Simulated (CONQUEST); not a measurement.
# Converge calculation of GaAs

- system: GaAs (8 atoms in the cell)
- method: Kohn-Sham DFT of a periodic cell, PBE, PseudoDojo NC PBE, no spin polarisation (CONQUEST 1.3)

The structure derives from a Materials Project entry. It belongs to a series of runs on one base structure; here: scf_tolerance = 1e-09.

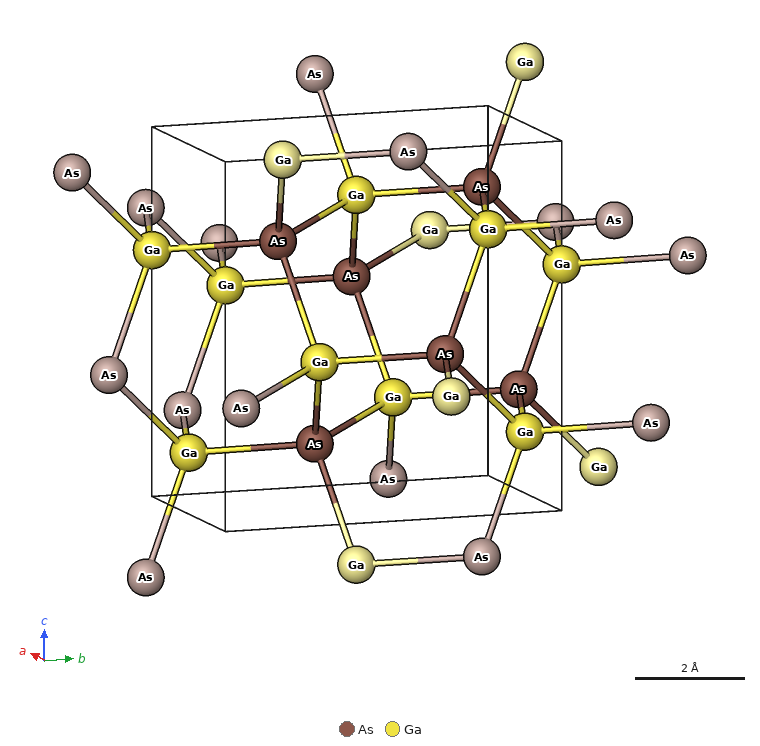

Fig. 1: The structure (ball-and-stick view of the cell of the calculation, seen at an oblique angle; neighbours outside the cell are drawn fainter). Near neighbours in the crystal (not all of them lie inside the picture): As has 4 Ga at 2.43 to 2.48 Å; Ga has 4 As at 2.43 to 2.48 Å.

Input file:
```
IO.Title GaAs
IO.Coordinates coords.dat
IO.FractionalAtomicCoords T
IO.Iprint 2
IO.Iprint_init 1
General.NumberOfSpecies 2
General.PseudopotentialType hamann
AtomMove.TypeOfRun static
AtomMove.FullStress T
Grid.GridCutoff 120
DM.SolutionMethod diagon
Diag.MPMesh T
Diag.GammaCentred T
Diag.MPMeshX 3
Diag.MPMeshY 2
Diag.MPMeshZ 2
Diag.kT 0.00183747
minE.SCTolerance 1e-09
SC.MaxIters 100
IO.AtomChargeOutput T
%block ChemicalSpeciesLabel
1 74.920 As
2 69.720 Ga
%endblock
```

Machine: 1 thread of Intel Xeon (Granite Rapids), 64 GiB of memory available, shared host.

Launch command:
```bash
OMP_NUM_THREADS=1 Conquest
```

Log:
```
Simulation cell dimensions:     7.5468 a0 x    12.4459 a0 x    13.0714 a0

      Atomic coordinates (a0)
         Atom         X         Y         Z  Species
            1    0.0143   10.8641    4.3844        1
            2    3.7877   10.8641   10.9201        1
            3    0.0337    4.6830    8.7390        1
            4    3.8071    4.6830    2.2033        1
            5    0.0163    6.2140    4.3758        2
            6    3.7897    6.2140   10.9115        2
            7    3.7468   12.4410    2.1763        2
            8    7.5202   12.4410    8.7120        2

         Monkhorst-Pack mesh:   3 x   2 x   2 gamma-centred
        This calculation includes non-local pseudopotentials,
         with a maximum core radius of      8.05697590

    Job title: GaAs
    Job to be run: static calculation

    Ground state search:
      Support functions represented with PAO basis
      1:1 PAO to SF mapping
      Non-spin-polarised electrons
      Solving for the K matrix using diagonalisation
      Using Fermi-Dirac smearing

    Integration grid size:     40 x   64 x   72

    Integration grid spacing:  0.189 a0 x 0.194 a0 x 0.182 a0

    Number of species:  2
    --------------------------------------------------------
    |   #  mass (au)  Charge (e)  SF Rad (a0)  NSF  Label  |
    --------------------------------------------------------
    |   1     74.920      15.000        7.195   18  As     |
    |   2     69.720      13.000        8.362   18  Ga     |
    --------------------------------------------------------
          SCF tolerance:                 0.00000000
          SCF iterations:               100

    The functional used will be GGA PBE96

           radial cut-off to be used is taken to be max PAO cut-off radius for this species:    6.962356

           greatest ang. mom. for making density from PAOs:  2

           radial cut-off to be used is taken to be max PAO cut-off radius for this species:    8.056976

           greatest ang. mom. for making density from PAOs:  2
    Minimum blocs/proc is     2880. Maximum blocs/proc is     2880
    set_atom_dens: In set_atomic_density, electrons :     112.000000000000
 matrix_size & matrix_size_padH =          144         144

    Screened ion int: energy:    -570.778939319093 Ha

    new_SC_potl: Starting.  Tolerance:  0.10000E-08

    PulayMixSC: Starting Pulay mixing, A_up =  0.500 A_dn =  0.500
    PulayMixSC: Spin non-polarised calculation.
          Harris-Foulkes Energy            :      -730.186292062241364 Ha
          GroundState Energy (E-(1/2)TS)   :      -730.186293311979284 Ha
          Free Energy (E-TS)               :      -730.186294561717318 Ha
          DFT Total Energy                 :      -730.122115923441243 Ha
          Total number of electrons        :       112.000000000000483
    PulayMixSC: Pulay iteration     1 residual:              0.12485E-02
          Harris-Foulkes Energy            :      -730.153474475112034 Ha
          GroundState Energy (E-(1/2)TS)   :      -730.153491699879851 Ha
          Free Energy (E-TS)               :      -730.153508924647554 Ha
          DFT Total Energy                 :      -730.151331503577808 Ha
          Total number of electrons        :       112.000047037244201
    PulayMixSC: Pulay iteration     2 residual:              0.45641E-03
          Harris-Foulkes Energy            :      -730.151988235692215 Ha
          GroundState Energy (E-(1/2)TS)   :      -730.152002956159322 Ha
          Free Energy (E-TS)               :      -730.152017676626315 Ha
          DFT Total Energy                 :      -730.151853225028162 Ha
          Total number of electrons        :       112.000074741648973
    PulayMixSC: Pulay iteration     3 residual:              0.15547E-03
          Harris-Foulkes Energy            :      -730.151917778342522 Ha
          GroundState Energy (E-(1/2)TS)   :      -730.151933330465795 Ha
          Free Energy (E-TS)               :      -730.151948882589068 Ha
          DFT Total Energy                 :      -730.151873202395450 Ha
          Total number of electrons        :       112.000091009731250
    PulayMixSC: Pulay iteration     4 residual:              0.28970E-04
          Harris-Foulkes Energy            :      -730.151928633358125 Ha
          GroundState Energy (E-(1/2)TS)   :      -730.151943884067578 Ha
          Free Energy (E-TS)               :      -730.151959134777030 Ha
          DFT Total Energy                 :      -730.151849532669871 Ha
          Total number of electrons        :       112.000091591496158
    PulayMixSC: Pulay iteration     5 residual:              0.15799E-04
          Harris-Foulkes Energy            :      -730.151907068380638 Ha
          GroundState Energy (E-(1/2)TS)   :      -730.151922280860958 Ha
          Free Energy (E-TS)               :      -730.151937493341279 Ha
          DFT Total Energy                 :      -730.151906962162798 Ha
          Total number of electrons        :       112.000092444800799
    PulayMixSC: Pulay iteration     6 residual:              0.23626E-05
          Harris-Foulkes Energy            :      -730.151907190506677 Ha
          GroundState Energy (E-(1/2)TS)   :      -730.151922375696017 Ha
          Free Energy (E-TS)               :      -730.151937560885472 Ha
          DFT Total Energy                 :      -730.151907183947742 Ha
          Total number of electrons        :       112.000092784539049
    PulayMixSC: Pulay iteration     7 residual:              0.77308E-06
          Harris-Foulkes Energy            :      -730.151907142017876 Ha
          GroundState Energy (E-(1/2)TS)   :      -730.151922316218247 Ha
          Free Energy (E-TS)               :      -730.151937490418618 Ha
          DFT Total Energy                 :      -730.151907142166351 Ha
          Total number of electrons        :       112.000093428959104
    PulayMixSC: Pulay iteration     8 residual:              0.44941E-07
          Harris-Foulkes Energy            :      -730.151907101119036 Ha
          GroundState Energy (E-(1/2)TS)   :      -730.151922274395474 Ha
          Free Energy (E-TS)               :      -730.151937447672026 Ha
          DFT Total Energy                 :      -730.151907101145184 Ha
          Total number of electrons        :       112.000093283975559
    PulayMixSC: Pulay iteration     9 residual:              0.20066E-07
          Harris-Foulkes Energy            :      -730.151907081195645 Ha
          GroundState Energy (E-(1/2)TS)   :      -730.151922254049623 Ha
          Free Energy (E-TS)               :      -730.151937426903601 Ha
          DFT Total Energy                 :      -730.151907081200079 Ha
          Total number of electrons        :       112.000092981627986
    PulayMixSC: Pulay iteration    10 residual:              0.51663E-08
          Harris-Foulkes Energy            :      -730.151907073564303 Ha
          GroundState Energy (E-(1/2)TS)   :      -730.151922246242634 Ha
          Free Energy (E-TS)               :      -730.151937418921079 Ha
          DFT Total Energy                 :      -730.151907073570555 Ha
          Total number of electrons        :       112.000092868220307
    PulayMixSC: Pulay iteration    11 residual:              0.20669E-08
          Harris-Foulkes Energy            :      -730.151907073680718 Ha
          GroundState Energy (E-(1/2)TS)   :      -730.151922246361096 Ha
          Free Energy (E-TS)               :      -730.151937419041474 Ha
          DFT Total Energy                 :      -730.151907073678899 Ha
          Total number of electrons        :       112.000092766877202
    PulayMixSC: Pulay iteration    12 residual:              0.31741E-09
    PulayMixSC: Reached SCF tolerance of  0.31741E-09 after     12 iterations
      | Number of electrons      =       112.000093
      |* band energy as 2Tr[K.H] =      -100.111610193813419 Ha
      |  screened ion-ion energy =      -570.778939319092956 Ha
      |  Ha correction           =         1.370758486632352 Ha
      |  XC correction           =       -60.632116033724380 Ha
      | GS Energy as E-(1/2)TS   =      -730.151922246361096 Ha
      | Free Energy as E-TS      =      -730.151937419041474 Ha
      |* Harris-Foulkes energy   =      -730.151907073680718 Ha
      |* DFT total energy        =      -730.151907073678899 Ha
      |  estimated accuracy      =        -0.000000000001819 Ha

    force: Forces on atoms (Ha/a0)
    force:  Atom   X              Y              Z
    force:     1  -0.0036943197   0.0008721243  -0.0020687043
    force:     2  -0.0036943197   0.0008721243  -0.0020687043
    force:     3  -0.0019925758  -0.0057289646  -0.0007350089
    force:     4  -0.0019925758  -0.0057289646  -0.0007350089
    force:     5   0.0019936959   0.0022407521   0.0014411952
    force:     6   0.0019936959   0.0022407521   0.0014411952
    force:     7   0.0039791777   0.0028066458   0.0021891722
    force:     8   0.0039791777   0.0028066458   0.0021891722

    force: Maximum force :        0.00572896(Ha/a0) on atom         4 in y direction
    force: Force Residual:        0.00488867 Ha/a0
    force: Total stress:         -4.92550335    -0.27298418     0.10808923 GPa
                            -0.27298418    -2.57298019    -0.16673705
                             0.10808923    -0.16673705    -2.94693079
    force: Average pressure:      3.48180478 GPa

    force: Finished force
    get_E_and_F: Change in energy during last step of electronic optimisation: -0.11642E-09

    BIBLIOGRAPHY: Please consider citing the following references in the conquest.bib file

    CONQUEST:         Bowler2002pt, Miyazaki2004, Nakata2020
    Basis:            Bowler2019
    DM:               Bowler:2006xr
    Pseudopotentials: Hamann2013, Bowler2019
    XC functional:    Perdew1996
```

File coords.dat:
```
    7.5467921912     0.0000000000     0.0000000000
    0.0000000000    12.4459425960     0.0000000000
    0.0000000000     0.0000000000    13.0714275095
8
  0.0018950000   0.8729010000   0.3354210000 1 T T T
  0.5018950000   0.8729010000   0.8354210000 1 T T T
  0.0044660000   0.3762710000   0.6685560000 1 T T T
  0.5044660000   0.3762710000   0.1685560000 1 T T T
  0.0021595000   0.4992810000   0.3347575000 2 T T T
  0.5021595000   0.4992810000   0.8347575000 2 T T T
  0.4964715000   0.9996040000   0.1664895000 2 T T T
  0.9964715000   0.9996040000   0.6664895000 2 T T T
```

Key numbers:

```csv
quantity,value
outcome,converged
space group (tolerance 0.01 Å),P1 (1)
electrons treated,112
free energy,−19868.4464 eV
Fermi energy of the self-consistent step,−4.505 eV
gap on the k-point mesh,0.50 eV
pressure,3.48 GPa
largest force (length of the vector),0.314 eV/Å
wall time,73 s
peak memory,1.7 GiB
```

Notes:

Settings chosen away from the usual ones: scf_tolerance = 1e-09. The settings depart from the standard set-up of this series, which can bear on the numbers.
